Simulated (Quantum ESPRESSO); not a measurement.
# Bands by layer and vacuum level of monolayer InSe, strain +5 %

How far below the vacuum do the levels of monolayer InSe, strain +5 % lie, and where along the normal do they sit? Spin–orbit coupling is left out of the bands unless a step names it.

Method: DFT, PBEsol, plane waves, ultrasoft GBRV pseudopotentials, scalar-relativistic, in Quantum ESPRESSO 7.5.

## Step 1: The structure

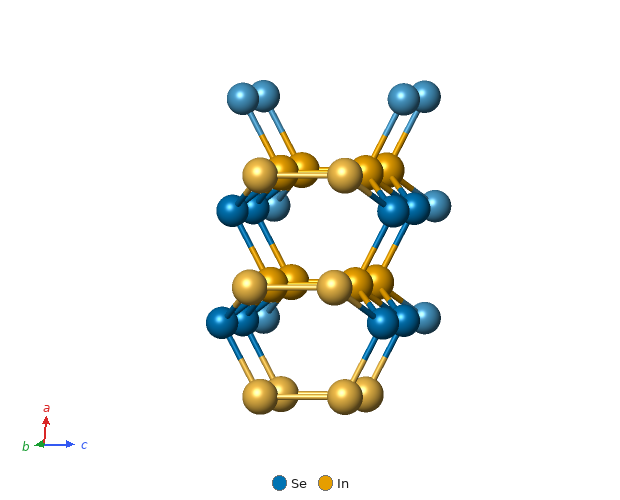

The cell as given, from the side, with the c axis across the page (selenium blue, indium orange). 2×2×1 cells are drawn. Some periodic images of atoms are drawn too.

The cell holds 4 atoms: 2 Se and 2 In. Cell: a = 4.200 Å, b = 4.200 Å, c = 20.358 Å, α = 90.0°, β = 90.0°, γ = 120.0°. It derives from InSe. How the cell was made: sheets cut from a layered crystal; 1 sheet; biaxial strain (%): 5. Regions: L1, 1 atom (1 Se); L2, 1 atom (1 In); L3, 1 atom (1 In); rest, 1 atom (1 Se). Vacuum lies along c.

## Step 2: Relaxation

The cut or typed positions aren't at rest, and spectra shift with geometry, so the relaxation comes first. A dispersion term is on.

Input file relax.in:

```
&control
  calculation = 'relax'
  prefix = 'pes'
  outdir = './tmp'
  pseudo_dir = './pp'
  tprnfor = .true.
  nstep = 45
  forc_conv_thr = 0.00117
/
&system
  ibrav = 0
  nat = 4
  ntyp = 2
  ecutwfc = 40.0
  ecutrho = 200.0
  occupations = 'smearing'
  nbnd = 27
  smearing = 'fd'
  degauss = 0.00147
  vdw_corr = 'dft-d3'
  dftd3_version = 4
/
&electrons
  conv_thr = 2.4e-08
  mixing_beta = 0.3
  electron_maxstep = 120
  mixing_mode = 'local-TF'
/
&ions
/
ATOMIC_SPECIES
Se 78.9710 se_pbesol_v1.uspp.F.UPF
In 114.8180 in_pbesol_v1.4.uspp.F.UPF
CELL_PARAMETERS angstrom
 4.200000000 0.000000000 0.000000000
 -2.100000000 3.637306696 0.000000000
 0.000000000 0.000000000 20.357712000
ATOMIC_POSITIONS crystal
Se 0.333333333 0.666666667 0.631589247
In 0.666666667 0.333333333 0.569360054
In 0.666666667 0.333333333 0.430805780
Se 0.333333333 0.666666667 0.368410753
K_POINTS automatic
6 6 1 0 0 0
```

Started as:

```sh
OMP_NUM_THREADS=1 mpirun -n 4 pw.x -nk 4 -in relax.in > relax.out
```

Log:

```text
Program PWSCF v.7.5 starts

     This program is part of the open-source Quantum ESPRESSO suite
     for quantum simulation of materials; please cite
         "P. Giannozzi et al., J. Phys.:Condens. Matter 21 395502 (2009);
         "P. Giannozzi et al., J. Phys.:Condens. Matter 29 465901 (2017);
         "P. Giannozzi et al., J. Chem. Phys. 152 154105 (2020);
          URL
     in publications or presentations arising from this work. More details at

     Parallel version (MPI & OpenMP), running on       4 processor cores
     Number of MPI processes:                 4
     Threads/MPI process:                     1

     MPI processes distributed on     1 nodes
     135333 MiB available memory on the printing compute node when the environment starts

     Current dimensions of program PWSCF are:
     Max number of different atomic species (ntypx) = 10
     Max number of k-points (npk) =  40000
     Max angular momentum in pseudopotentials (lmaxx) =  4
     Message from routine setup:
     using ibrav=0 with symmetry is DISCOURAGED, use correct ibrav instead

     K-points division:     npool     =       4
     Subspace diagonalization in iterative solution of the eigenvalue problem:
     a serial algorithm will be used

     G-vector sticks info
     --------------------
     sticks:   dense  smooth     PW     G-vecs:    dense   smooth      PW
     Sum         859     685    199               100103    71555   11465

     Using Slab Decomposition

     bravais-lattice index     =            0
     lattice parameter (alat)  =       7.9368  a.u.
     unit-cell volume          =    2098.7213 (a.u.)^3
     number of atoms/cell      =            4
     number of atomic types    =            2
     number of electrons       =        38.00
     number of Kohn-Sham states=           27
     kinetic-energy cutoff     =      40.0000  Ry
     charge density cutoff     =     200.0000  Ry
     scf convergence threshold =      2.4E-08
     mixing beta               =       0.3000
     number of iterations used =            8  local-TF  mixing
     energy convergence thresh.=      1.0E-04
     force convergence thresh. =      1.2E-03
     Exchange-correlation= SLA  PW   PSX  PSC
                           (   1   4  10   8   0   0   0)
     nstep                     =           45

     celldm(1)=   7.936850  celldm(2)=   0.000000  celldm(3)=   0.000000
     celldm(4)=   0.000000  celldm(5)=   0.000000  celldm(6)=   0.000000

     crystal axes: (cart. coord. in units of alat)
               a(1) = (   1.000000   0.000000   0.000000 )
               a(2) = (  -0.500000   0.866025   0.000000 )
               a(3) = (   0.000000   0.000000   4.847074 )

     reciprocal axes: (cart. coord. in units 2 pi/alat)
               b(1) = (  1.000000  0.577350 -0.000000 )
               b(2) = (  0.000000  1.154701  0.000000 )
               b(3) = (  0.000000 -0.000000  0.206310 )

     PseudoPot. # 1 for Se read from file:
     ./pp/se_pbesol_v1.uspp.F.UPF
     Pseudo is Ultrasoft + core correction, Zval =  6.0
     Generated by new atomic code, or converted to UPF format
     Using radial grid of  877 points,  6 beta functions with:
                l(1) =   0
                l(2) =   0
                l(3) =   1
                l(4) =   1
                l(5) =   2
                l(6) =   2
     Q(r) pseudized with  8 coefficients,  rinner =    1.300   1.300   1.300
                                                       1.300   1.300

     PseudoPot. # 2 for In read from file:
     ./pp/in_pbesol_v1.4.uspp.F.UPF
     Pseudo is Ultrasoft + core correction, Zval = 13.0
     Generated by new atomic code, or converted to UPF format
     Using radial grid of  889 points,  6 beta functions with:
                l(1) =   0
                l(2) =   0
                l(3) =   1
                l(4) =   1
                l(5) =   2
                l(6) =   2
     Q(r) pseudized with  6 coefficients,  rinner =    1.400   1.400   1.400
                                                       1.400   1.400

     atomic species   valence    mass     pseudopotential
     Se                6.00    78.97100     Se( 1.00)
     In               13.00   114.81800     In( 1.00)

      6 Sym. Ops. (no inversion) found

   Cartesian axes

     site n.     atom                  positions (alat units)
         1        Se     tau(   1) = (  -0.0000000   0.5773503   3.0613600  )
         2        In     tau(   2) = (   0.5000000   0.2886751   2.7597305  )
         3        In     tau(   3) = (   0.5000000   0.2886751   2.0881476  )
         4        Se     tau(   4) = (  -0.0000000   0.5773503   1.7857143  )

     --------------------------------------------
     DFT-D3 Dispersion Correction (3-body terms):
     --------------------------------------------
       Reference C6 values for interpolation:

         atom   Coordination number   C6
         Se         0.000           427.35
         Se         0.990           427.57
         Se         1.981           421.05
         In         0.000          1515.48
         In         0.963          1357.98
         In         1.938           855.83
         In         2.935           621.66

       Values used:

         atom   Coordination number  R0_AB[au]  C6      C8
         Se         2.862            3.332    421.05  29958.37
         In         4.100            4.027    621.66  91928.90
         In         4.098            4.027    621.66  91928.90
         Se         2.860            3.332    421.05  29958.37

         Molecular C6 ( Ry / a.u.^6 ) =      8254.71

     number of k points=     7  Fermi-Dirac smearing, width (Ry)=  0.0015
                       cart. coord. in units 2pi/alat
        k(    1) = (   0.0000000   0.0000000   0.0000000), wk =   0.0555556
        k(    2) = (   0.0000000   0.1924501   0.0000000), wk =   0.3333333
        k(    3) = (   0.0000000   0.3849002   0.0000000), wk =   0.3333333
        k(    4) = (   0.0000000  -0.5773503   0.0000000), wk =   0.1666667
        k(    5) = (   0.1666667   0.2886751   0.0000000), wk =   0.3333333
        k(    6) = (   0.1666667   0.4811252   0.0000000), wk =   0.6666667
        k(    7) = (   0.3333333   0.5773503   0.0000000), wk =   0.1111111

     Dense  grid:   100103 G-vectors     FFT dimensions: (  36,  36, 180)

     Smooth grid:    71555 G-vectors     FFT dimensions: (  32,  32, 160)

     Estimated max dynamical RAM per process >     157.01 MB

     Estimated total dynamical RAM >     554.70 MB

     Initial potential from superposition of free atoms

     starting charge      34.9999, renormalised to      38.0000

[...]
Forces acting on atoms (cartesian axes, Ry/au):

     atom    1 type  1   force =     0.00000000    0.00000000    0.00251308
     atom    2 type  2   force =     0.00000000    0.00000000   -0.00452025
     atom    3 type  2   force =     0.00000000   -0.00000000    0.00488110
     atom    4 type  1   force =     0.00000000    0.00000000   -0.00287392

     Total force =     0.007670     Total SCF correction =     0.000062
     Energy error            =      3.6E-04 Ry
     Gradient error          =      4.9E-03 Ry/Bohr

     number of scf cycles    =   8
     number of bfgs steps    =   7

     energy             old  =    -353.1572176660 Ry
     energy             new  =    -353.1575788323 Ry

     CASE: energy            _new < energy            _old

     new trust radius        =       0.0110718491 bohr
     new conv_thr            =       0.0000000009 Ry

ATOMIC_POSITIONS (crystal)
Se               0.3333333330        0.6666666670        0.6246267565
In               0.6666666670        0.3333333330        0.5680071924
In               0.6666666670        0.3333333330        0.4320483728
Se               0.3333333330        0.6666666670        0.3754835123

     XML data file
     NEW-OLD atomic charge density approx. for the potential

[...]
per-process dynamical memory:    85.0 Mb

     Self-consistent Calculation

[...]
total energy              =    -353.15766071 Ry
[...]
iteration #  4     ecut=    40.00 Ry     beta= 0.30
     Davidson diagonalization with overlap
     ethr =  1.49E-08,  avg # of iterations =  2.9

[...]
total cpu time spent up to now is      100.8 secs

     total energy              =    -353.15765960 Ry
     estimated scf accuracy    <       0.00000406 Ry

     iteration #  5     ecut=    40.00 Ry     beta= 0.30
     Davidson diagonalization with overlap
     ethr =  1.07E-08,  avg # of iterations =  2.0

     negative rho (up, down):  1.569E-04 0.000E+00

     total cpu time spent up to now is      101.8 secs

     total energy              =    -353.15765974 Ry
     estimated scf accuracy    <       0.00000099 Ry

     iteration #  6     ecut=    40.00 Ry     beta= 0.30
     Davidson diagonalization with overlap
     ethr =  2.60E-09,  avg # of iterations =  3.6

     negative rho (up, down):  2.168E-04 0.000E+00

     total cpu time spent up to now is      102.8 secs

     total energy              =    -353.15766046 Ry
     estimated scf accuracy    <       0.00000062 Ry

     iteration #  7     ecut=    40.00 Ry     beta= 0.30
     Davidson diagonalization with overlap
     ethr =  1.64E-09,  avg # of iterations =  2.0

     negative rho (up, down):  2.417E-04 0.000E+00

     total cpu time spent up to now is      103.8 secs

     total energy              =    -353.15766062 Ry
     estimated scf accuracy    <       0.00000017 Ry

     iteration #  8     ecut=    40.00 Ry     beta= 0.30
     Davidson diagonalization with overlap
     ethr =  4.36E-10,  avg # of iterations =  1.7

     negative rho (up, down):  3.203E-04 0.000E+00

     total cpu time spent up to now is      104.8 secs

     total energy              =    -353.15766069 Ry
     estimated scf accuracy    <       0.00000009 Ry

     iteration #  9     ecut=    40.00 Ry     beta= 0.30
     Davidson diagonalization with overlap
     ethr =  2.49E-10,  avg # of iterations =  2.1

     negative rho (up, down):  3.313E-04 0.000E+00

     total cpu time spent up to now is      105.8 secs

     total energy              =    -353.15766070 Ry
     estimated scf accuracy    <          7.4E-09 Ry

     iteration # 10     ecut=    40.00 Ry     beta= 0.30
     Davidson diagonalization with overlap
     ethr =  1.95E-11,  avg # of iterations =  1.9

     negative rho (up, down):  3.385E-04 0.000E+00

     total cpu time spent up to now is      106.8 secs

     total energy              =    -353.15766070 Ry
     estimated scf accuracy    <          1.9E-09 Ry

     iteration # 11     ecut=    40.00 Ry     beta= 0.30
     Davidson diagonalization with overlap
     ethr =  5.09E-12,  avg # of iterations =  2.9

     negative rho (up, down):  3.414E-04 0.000E+00

     total cpu time spent up to now is      107.6 secs

     End of self-consistent calculation

          k = 0.0000 0.0000 0.0000 (  8855 PWs)   bands (ev):

[...]
4.0542   4.0955   4.0955

          k = 0.0000 0.1925 0.0000 (  8922 PWs)   bands (ev):

[...]
4.1193   4.3818   4.6640

          k = 0.0000 0.3849 0.0000 (  8964 PWs)   bands (ev):

[...]
4.7989   4.9705   5.6127

          k = 0.0000-0.5774 0.0000 (  9006 PWs)   bands (ev):

[...]
5.5202   5.8576   5.9752

          k = 0.1667 0.2887 0.0000 (  8978 PWs)   bands (ev):

[...]
-15.2321 -15.1047 -13.5317 -13.4160  -6.8469  -5.4929  -4.0035  -3.5067
    -3.2666  -3.1306  -1.6337   1.0861   1.5898   2.1609   3.2712   3.3881
     4.0881   4.7300   5.0938

          k = 0.1667 0.4811 0.0000 (  8965 PWs)   bands (ev):

   -15.7487 -15.6588 -15.6418 -15.5106 -15.4240 -15.3644 -15.3551 -15.2661
   -15.2376 -15.0758 -13.1594 -13.0785  -7.2008  -6.2585  -4.2772  -3.8673
    -3.6788  -2.9004  -2.2683   1.1697   1.1740   2.6133   3.3049   3.3556
     4.8358   5.7059   5.7369

          k = 0.3333 0.5774 0.0000 (  9018 PWs)   bands (ev):

   -15.7537 -15.6642 -15.6577 -15.5181 -15.4159 -15.3707 -15.3551 -15.2533
   -15.2508 -15.0698 -13.0258 -12.9584  -7.2419  -6.3295  -4.7889  -4.4440
    -3.3108  -2.7811  -2.6350   1.1833   1.5147   2.5611   3.8302   4.0636
     5.1807   5.6365   6.0699

     the Fermi energy is    -1.0261 ev

!    total energy              =    -353.15766071 Ry
     estimated scf accuracy    <          5.4E-10 Ry
     smearing contrib. (-TS)   =      -0.00000000 Ry
     internal energy E=F+TS    =    -353.15766071 Ry

     The total energy is F=E-TS. E is the sum of the following terms:
     one-electron contribution =   -1094.74202113 Ry
     hartree contribution      =     561.84991429 Ry
     xc contribution           =    -133.48347371 Ry
     ewald contribution        =     313.27215787 Ry
     DFT-D3 Dispersion         =      -0.05423802 Ry

     convergence has been achieved in  11 iterations

     negative rho (up, down):  3.414E-04 0.000E+00

     Forces acting on atoms (cartesian axes, Ry/au):

     atom    1 type  1   force =     0.00000000   -0.00000000    0.00085672
     atom    2 type  2   force =     0.00000000    0.00000000   -0.00068279
     atom    3 type  2   force =     0.00000000    0.00000000    0.00091409
     atom    4 type  1   force =     0.00000000    0.00000000   -0.00108802

     Total force =     0.001794     Total SCF correction =     0.000073
     Energy error            =      8.2E-05 Ry
     Gradient error          =      1.1E-03 Ry/Bohr

     bfgs converged in   9 scf cycles and   8 bfgs steps
     (criteria: energy <  1.0E-04 Ry, force <  1.2E-03 Ry/Bohr)

     End of BFGS Geometry Optimization

     Final energy             =    -353.1576607079 Ry

     File ./tmp/pes.bfgs deleted, as requested
Begin final coordinates

ATOMIC_POSITIONS (crystal)
Se               0.3333333330        0.6666666670        0.6246267565
In               0.6666666670        0.3333333330        0.5680071924
In               0.6666666670        0.3333333330        0.4320483728
Se               0.3333333330        0.6666666670        0.3754835123
End final coordinates

     XML data file, charge density, pseudopotentials, collected wavefunctions

     Called by init_run:

     Called by electrons:

     Called by c_bands:

     Called by *egterg:

     Called by h_psi:
                                        0.00s GPU  (     816 calls)

     General routines

     Parallel routines

=------------------------------------------------------------------------------=
   JOB DONE.
=------------------------------------------------------------------------------=
```

Wall time 1.8 min (4 MPI ranks of AMD EPYC 9R14 (Zen 4), shared host); 7.2 min of CPU time.

The steps of the relaxation:

```csv
step,energy less that of the first step (eV),largest force (eV/Å)
1,0.0000,0.6025
2,-0.0164,0.5030
3,-0.0294,0.4062
4,-0.0428,0.2779
5,-0.0543,0.2784
6,-0.0607,0.3362
7,-0.0676,0.2907
8,-0.0725,0.1255
9,-0.0736,0.0280
```

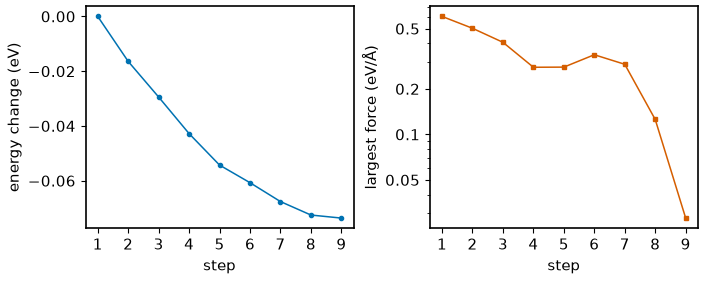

Energy and largest force along the relaxation.

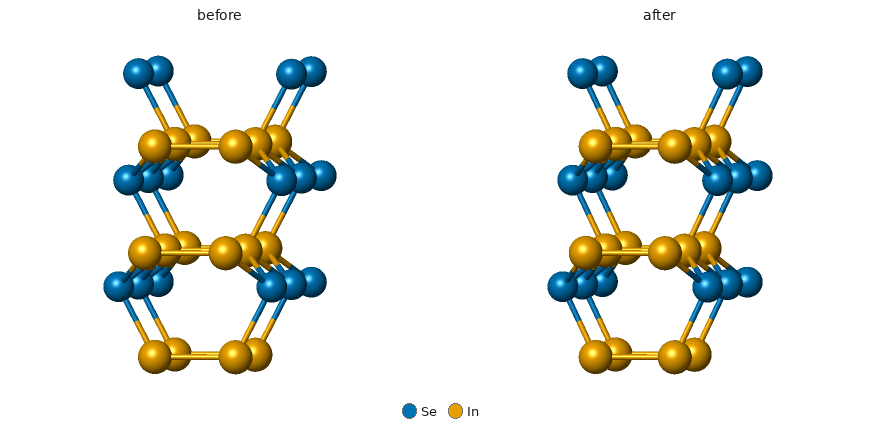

The structure before and after the relaxation, drawn at the same scale.

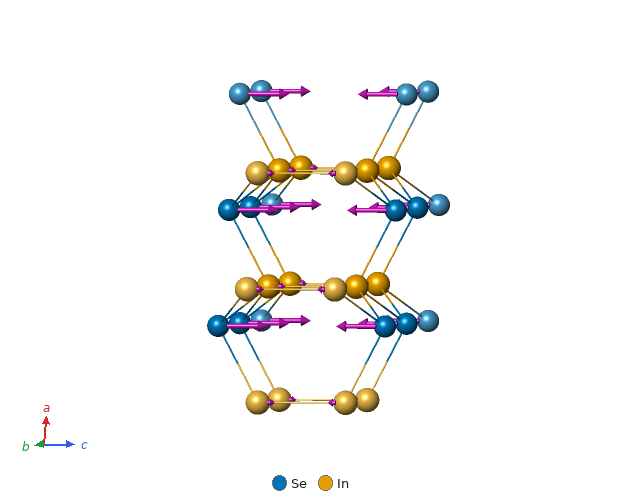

Displacements in the relaxation, exaggerated; the longest in the cell stands for 0.14 Å. 2×2×1 cells are drawn. Some periodic images of atoms are drawn too.

The atoms that moved most (Å):

```csv
atom,dx,dy,dz,length
Se4,0.000,0.000,0.144,0.144
Se1,0.000,0.000,-0.142,0.142
In2,0.000,0.000,-0.028,0.028
In3,0.000,0.000,0.025,0.025
```

This step gave:

| Item | Value |
| --- | --- |
| free energy | -4804.9548 eV |
| Fermi energy | -1.026 eV |
| gap on the k-mesh | 0.7514 eV |

The relaxation ends 18 meV an atom lower, with a largest force of 0.028 eV/Å.

(Part 1 of 3 ends here.)

[Logs are printed without paths, hosts, clocks, repeated set-up lines and the standing remarks that a program may print on its own settings, such as how far it seeks lower states.]

[Hosts, paths, dates, database ids (printed as entryN), source tags and the programs' standing remarks are cut or masked in the printed files.]

[Maps of the electrostatic potential energy from the unnamed code leave out the sawtooth potential of an applied field or a dipole correction, so their vacuum need not be flat; work functions include it.]
